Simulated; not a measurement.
# Spin-resolved density of states of VCl₂O monolayer

VCl₂O monolayer; a = 3.466 Å and b = 3.576 Å in the plane. An r²SCAN+U calculation by the program (a plane-wave cutoff of 500 eV and 8 × 8 × 1 k-points). An effective U acts on V d (1.6 eV). Moments: V 0.8 μB, on a single atom of the cell. Other orders can lie lower. The curves are smoothed (Gaussian, σ = 0.15 eV).

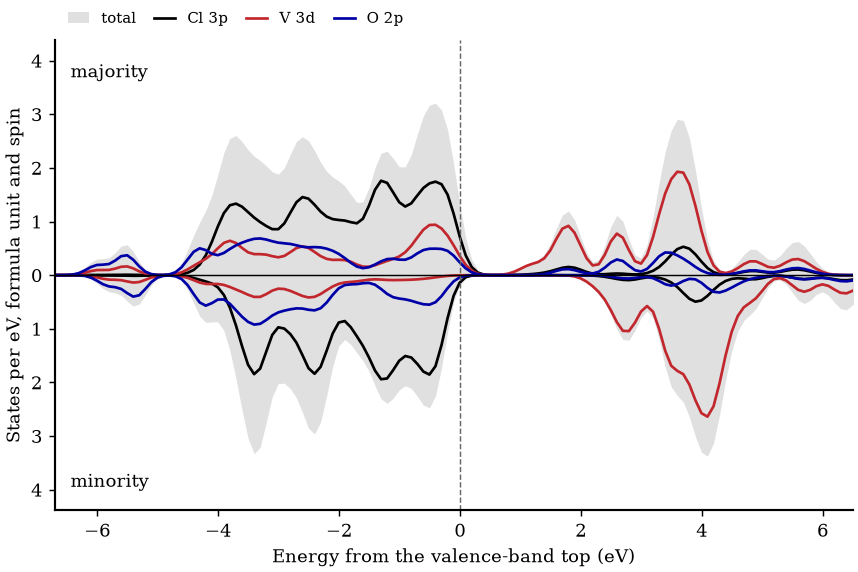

Filled majority states outnumber filled minority ones by 1.00 per formula unit: that is the net spin moment in μB. The gap is 1.0 eV wide, both spins counted. Averaged over filled and empty states, the V 3d states of the two spins are centred at 0.5 and 2.2 eV, an exchange splitting of 1.7 eV, to which U adds.

Measured cost: 55 s on 2 threads of Arm Neoverse V2, shared host (SCF, states at listed k-points, fields at the nuclei and DOS, r2SCAN+U, spin-polarised, VCl2O, 4 atoms, k-mesh 8×8×1, cutoff 500 eV).
